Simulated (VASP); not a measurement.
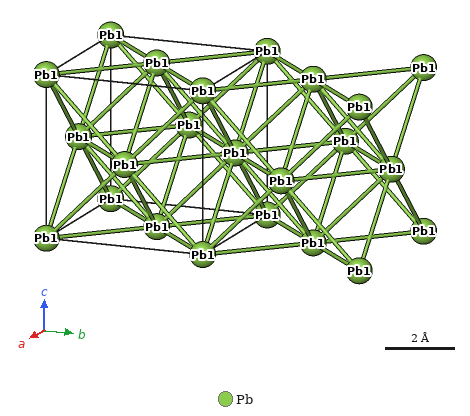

Fig. 1: The input geometry (ball-and-stick view of the cell 4 times as large as that of the calculation, set on its symmetry axes, repeated 1 × 2 × 1, seen slightly off an axis; atoms are numbered from 1 in the order of the input). Near neighbours in the crystal (not all of them lie inside the picture): Pb has 12 Pb at 3.50 Å.

## Geometry relaxation of Pb (part 1 of 2)

Pb (Fm-3m, 1 atom in the cell), computed with Kohn-Sham DFT of a periodic cell, r2SCAN with rVV10, VASP PAW PBE potentials, recommended, no spin polarisation (VASP 6.6.1).

The structure derives from an entry of the Crystallography Open Database.

OSZICAR
```
N       E                     dE             d eps       ncg     rms          rms(c)
DAV:   1     0.555657787961E+02    0.55566E+02   -0.81399E+03  2300   0.168E+03
DAV:   2    -0.544556570661E+02   -0.11002E+03   -0.10787E+03  2345   0.350E+02
DAV:   3    -0.592704158825E+02   -0.48148E+01   -0.47889E+01  2729   0.846E+01
DAV:   4    -0.593853470663E+02   -0.11493E+00   -0.11489E+00  2794   0.140E+01
DAV:   5    -0.593905764512E+02   -0.52294E-02   -0.52293E-02  2937   0.272E+00    0.107E+00
DAV:   6    -0.557805880061E+02    0.36100E+01   -0.15734E+00  2651   0.302E+01    0.708E-01
DAV:   7    -0.559002875431E+02   -0.11970E+00   -0.86532E-02  2558   0.557E+00    0.355E-01
DAV:   8    -0.558853338373E+02    0.14954E-01   -0.85935E-02  2312   0.269E+00    0.110E-01
DAV:   9    -0.559157948652E+02   -0.30461E-01   -0.21970E-02  2396   0.216E+00    0.121E-01
DAV:  10    -0.559167656883E+02   -0.97082E-03   -0.71509E-04  2735   0.324E-01    0.111E-01
DAV:  11    -0.559194490792E+02   -0.26834E-02   -0.58307E-03  2357   0.110E+00    0.143E-02
DAV:  12    -0.559193694868E+02    0.79592E-04   -0.47976E-04  2360   0.333E-01    0.279E-02
DAV:  13    -0.559194529091E+02   -0.83422E-04   -0.10485E-04  2714   0.215E-01    0.109E-02
DAV:  14    -0.559195862065E+02   -0.13330E-03   -0.98564E-05  2342   0.123E-01    0.482E-03
DAV:  15    -0.559195867127E+02   -0.50624E-06   -0.15499E-05  2576   0.400E-02    0.372E-03
DAV:  16    -0.559195861357E+02    0.57701E-06   -0.84762E-07  2555   0.112E-02    0.244E-03
DAV:  17    -0.559195893800E+02   -0.32443E-05   -0.34887E-06  2315   0.180E-02    0.483E-04
DAV:  18    -0.559195897002E+02   -0.32018E-06   -0.39081E-07  2357   0.660E-03    0.244E-04
DAV:  19    -0.559195896928E+02    0.74372E-08   -0.92935E-09  1288   0.148E-03
   1 F= -.55919590E+02 E0= -.55918492E+02  d E =-.559196E+02
       N       E                     dE             d eps       ncg     rms          rms(c)
DAV:   1    -0.559430517933E+02   -0.23462E-01   -0.72979E-01  2735   0.198E+01    0.797E-01
DAV:   2    -0.559215826974E+02    0.21469E-01   -0.40596E-02  2687   0.445E+00    0.296E-01
DAV:   3    -0.559193839340E+02    0.21988E-02   -0.13074E-02  3100   0.237E+00    0.224E-02
DAV:   4    -0.559198653084E+02   -0.48137E-03   -0.23327E-04  2315   0.213E-01    0.184E-02
DAV:   5    -0.559197292163E+02    0.13609E-03   -0.14239E-04  2300   0.158E-01    0.860E-03
DAV:   6    -0.559198621318E+02   -0.13292E-03   -0.13726E-04  2357   0.130E-01    0.523E-03
DAV:   7    -0.559198887473E+02   -0.26616E-04   -0.36481E-06  2603   0.228E-02    0.423E-03
DAV:   8    -0.559199030679E+02   -0.14321E-04   -0.12701E-05  2342   0.585E-02    0.103E-03
DAV:   9    -0.559199077954E+02   -0.47276E-05   -0.35622E-06  2315   0.293E-02    0.618E-04
DAV:  10    -0.559199078116E+02   -0.16145E-07   -0.15490E-08  1663   0.174E-03
   2 F= -.55919908E+02 E0= -.55918767E+02  d E =-.318119E-03
       N       E                     dE             d eps       ncg     rms          rms(c)
DAV:   1    -0.559215671061E+02   -0.16593E-02   -0.50257E-02  2741   0.510E+00    0.211E-01
DAV:   2    -0.559200584263E+02    0.15087E-02   -0.28516E-03  2690   0.119E+00    0.778E-02
DAV:   3    -0.559199094693E+02    0.14896E-03   -0.88756E-04  3051   0.621E-01    0.579E-03
DAV:   4    -0.559199473383E+02   -0.37869E-04   -0.16720E-05  2321   0.562E-02    0.472E-03
DAV:   5    -0.559199385225E+02    0.88157E-05   -0.90806E-06  2294   0.378E-02    0.233E-03
DAV:   6    -0.559199489159E+02   -0.10393E-04   -0.93348E-06  2372   0.317E-02    0.140E-03
DAV:   7    -0.559199502669E+02   -0.13510E-05   -0.21759E-07  2543   0.505E-03    0.119E-03
DAV:   8    -0.559199514572E+02   -0.11903E-05   -0.79740E-07  2354   0.141E-02    0.270E-04
DAV:   9    -0.559199512452E+02    0.21202E-06   -0.19618E-07  2315   0.616E-03    0.202E-04
DAV:  10    -0.559199512254E+02    0.19765E-07   -0.14461E-09  1156   0.619E-04
   3 F= -.55919951E+02 E0= -.55918822E+02  d E =-.361533E-03
```

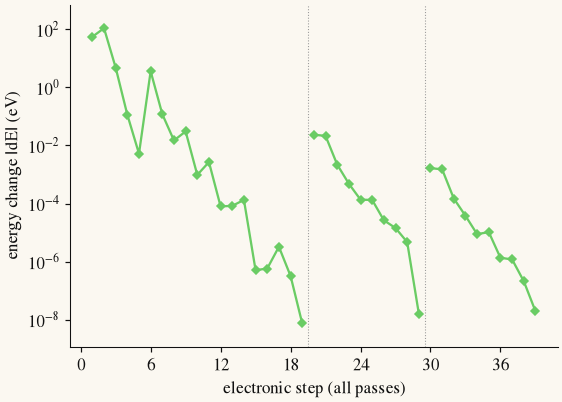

Fig. 2: Convergence of the self-consistent field: energy change |dE| against the electronic step. Each stretch between dotted lines is the SCF of one geometry step of a relaxation. The 3 ionic steps take 10 to 19 electronic steps each. The density is held fixed in the first few steps, and dE rises again when its update begins.

Parts of OUTCAR
```
SYSTEM = Pb
   PREC = Accurate
   ENCUT = 600
   EDIFF = 1E-7
   ISMEAR = 0
   LREAL = .FALSE.
   LASPH = .TRUE.
   NELM = 80
   ISIF = 3
   METAGGA = R2SCAN
   IVDW_NL = 2
   BPARAM = 11.95
   IBRION = 2
   NSW = 90
   EDIFFG = -0.005

 ion  position               nearest neighbor table
   1  0.000  0.000  0.000-

  LATTYP: Found a face centered cubic cell.
 ALAT       =     4.9500400000

  Lattice vectors:

 A1 = (   0.0000000000,   2.4750200000,   2.4750200000)
 A2 = (   2.4750200000,   0.0000000000,   2.4750200000)
 A3 = (   2.4750200000,   2.4750200000,   0.0000000000)

Analysis of symmetry for initial positions (statically):
=====================================================================
 Subroutine PRICEL returns:
 Original cell was already a primitive cell.

 Routine SETGRP: Setting up the symmetry group for a
 face centered cubic supercell.

 Subroutine GETGRP returns: Found 48 space group operations
 (whereof 48 operations were pure point group operations)
 out of a pool of 48 trial point group operations.

The static configuration has the point symmetry O_h .

Analysis of symmetry for dynamics (positions and initial velocities):
=====================================================================
 Subroutine PRICEL returns:
 Original cell was already a primitive cell.

 Routine SETGRP: Setting up the symmetry group for a
 face centered cubic supercell.

 Subroutine GETGRP returns: Found 48 space group operations
 (whereof 48 operations were pure point group operations)
 out of a pool of 48 trial point group operations.

The dynamic configuration has the point symmetry O_h .

 Subroutine INISYM returns: Found 48 space group operations
 (whereof 48 operations are pure point group operations),
 and found     1 'primitive' translations

----------------------------------------------------------------------------------------

                                     Primitive cell

  volume of cell :      30.3226

  direct lattice vectors                    reciprocal lattice vectors
     0.000000000  2.475020000  2.475020000    -0.202018570  0.202018570  0.202018570
     2.475020000  0.000000000  2.475020000     0.202018570 -0.202018570  0.202018570
     2.475020000  2.475020000  0.000000000     0.202018570  0.202018570 -0.202018570

  length of vectors
     3.500206851  3.500206851  3.500206851     0.349906427  0.349906427  0.349906427

  position of ions in fractional coordinates (direct lattice)
     0.000000000  0.000000000  0.000000000

  ion indices of the primitive-cell ions
   primitive index   ion index
                 1           1

----------------------------------------------------------------------------------------

 KPOINTS: regular mesh

Automatic generation of k-mesh.
 Grid dimensions read from file:
 generate k-points for:   14   14   14

 Generating k-lattice:

  Cartesian coordinates                     Fractional coordinates (reciprocal lattice)
    -0.014429898  0.014429898  0.014429898     0.071428571  0.000000000  0.000000000
     0.014429898 -0.014429898  0.014429898     0.000000000  0.071428571  0.000000000
     0.014429898  0.014429898 -0.014429898     0.000000000  0.000000000  0.071428571

  Length of vectors
     0.024993316  0.024993316  0.024993316

  Shift w.r.t. Gamma in fractional coordinates (k-lattice)
     0.000000000  0.000000000  0.000000000

 Subroutine IBZKPT returns following result:
 ===========================================

 Found    104 irreducible k-points:

 Following reciprocal coordinates:
            Coordinates               Weight
  0.000000  0.000000  0.000000      1.000000
  0.071429  0.000000  0.000000      8.000000
  0.142857  0.000000  0.000000      8.000000
  0.214286  0.000000  0.000000      8.000000
  0.285714  0.000000  0.000000      8.000000
  0.357143  0.000000  0.000000      8.000000
  0.428571  0.000000  0.000000      8.000000
  0.500000  0.000000  0.000000      4.000000
  0.071429  0.071429  0.000000      6.000000
  0.142857  0.071429  0.000000     24.000000
  0.214286  0.071429  0.000000     24.000000
  0.285714  0.071429  0.000000     24.000000
  0.357143  0.071429  0.000000     24.000000
  0.428571  0.071429  0.000000     24.000000
  0.500000  0.071429  0.000000     24.000000
 -0.428571  0.071429  0.000000     24.000000
 -0.357143  0.071429  0.000000     24.000000
 -0.285714  0.071429  0.000000     24.000000
 -0.214286  0.071429  0.000000     24.000000
 -0.142857  0.071429  0.000000     24.000000
 -0.071429  0.071429  0.000000     12.000000
  0.142857  0.142857  0.000000      6.000000
  0.214286  0.142857  0.000000     24.000000
  0.285714  0.142857  0.000000     24.000000
 [... further k-points ...]
   k-points           NKPTS =    104   k-points in BZ     NKDIM =    104   number of bands    NBANDS=     11
   number of dos      NEDOS =    301   number of ions     NIONS =      1
   total plane-waves  NPLWV =  21952
   dimension x,y,z NGX =    28 NGY =   28 NGZ =   28
   dimension x,y,z NGXF=    56 NGYF=   56 NGZF=   56
   ions per type =               1
   NGX,Y,Z   is equivalent  to a cutoff of  13.30, 13.30, 13.30 a.u.
   NGXF,Y,Z  is equivalent  to a cutoff of  26.60, 26.60, 26.60 a.u.
 SYSTEM =  Pb
   PREC   = accura    normal or accurate (medium, high low for compatibility)
   ISTART =      0    job   : 0-new  1-cont  2-samecut
   ICHARG =      2    charge: 1-file 2-atom 10-const
   ISPIN  =      1    spin polarized calculation?
   LNONCOLLINEAR =      F non collinear calculations
   LSORBIT =      F    spin-orbit coupling
   LASPH  =      T    aspherical Exc in radial PAW
   ENCUT  =  600.0 eV  44.10 Ry    6.64 a.u.   6.99  6.99  6.99*2*pi/ulx,y,z
   NELM   =     80;   NELMIN=  2; NELMDL= -5     # of ELM steps
   EDIFF  = 0.1E-06   stopping-criterion for ELM
   LREAL  =      F    real-space projection
   EDIFFG = -.5E-02   stopping-criterion for IOM
   NSW    =     90    number of steps for IOM
   IBRION =      2    ionic relax: 0-MD 1-quasi-New 2-CG
   NFREE  =      1    steps in history (QN), initial steepest desc. (CG)
   ISIF   =      3    stress and relaxation
   ISYM   =      2    0-nonsym 1-usesym 2-fastsym
   POTIM  = 0.5000    time-step for ionic-motion
   TEBEG  =    0.0;   TEEND  =   0.0 temperature during run
   PSTRESS=    0.0 pullay stress
   NELECT =      14.0000    total number of electrons
   NUPDOWN=      -1.0000    fix difference up-down
   EMIN   =  10.00;   EMAX   =-10.00  energy-range for DOS
   EFERMI =   0.00;   METHOD = LEGACY
   ISMEAR =     0;   SIGMA  =   0.10  broadening in eV -4-tet -1-fermi 0-gaus
   EFERMI_NEDOS =   21; number of points for ismear=-14 and -15
   IALGO  =     38    algorithm
   IMIX   =      4    mixing-type and parameters
     AMIX     =   0.40;   BMIX     =  1.00
     AMIX_MAG =   1.60;   BMIX_MAG =  1.00
  volume/ion in A,a.u.               =      30.32       204.63
  Fermi-wavevector in a.u.,A,eV,Ry     =   1.265306  2.391081 21.782907  1.600999
  Thomas-Fermi vector in A             =   2.398566
   LORBIT       =      0    0 simple, 1 ext, 2 COOP (PROOUT), +10 PAW based schemes
   METAGGA = R2SCAN    functional components
   LHFCALC =     F    Hartree Fock is set to
   AEXX    =    0.0000 exact exchange contribution
   IVDW_NL    =     2    kernel type
   BPARAM     =11.9500
   IVDW    =     0    specifies the selected vdW correction
   LEPSILON=     F    determine dielectric tensor
   LRPA    =     F    only Hartree local field effects (RPA)
 conjugate gradient relaxation of ions
 non-spin polarized calculation
 Gauss-broadening in eV      SIGMA  =   0.10
  energy-cutoff  :      600.00
  volume of cell :       30.32
 maximum number of plane-waves:      1026
   NGX = 13   NGY = 13   NGZ = 13

--------------------------------------- Ionic step        1  -------------------------------------------

 number of electron      13.9999999 magnetization
```

Run time: the VASP run behind this took 4.5 min of wall time on one MPI rank of Intel Xeon 6975P-C (Granite Rapids). Command: `mpirun -np 1 vasp_std > vasp.out`. The host was shared with other jobs, which can slow a run.
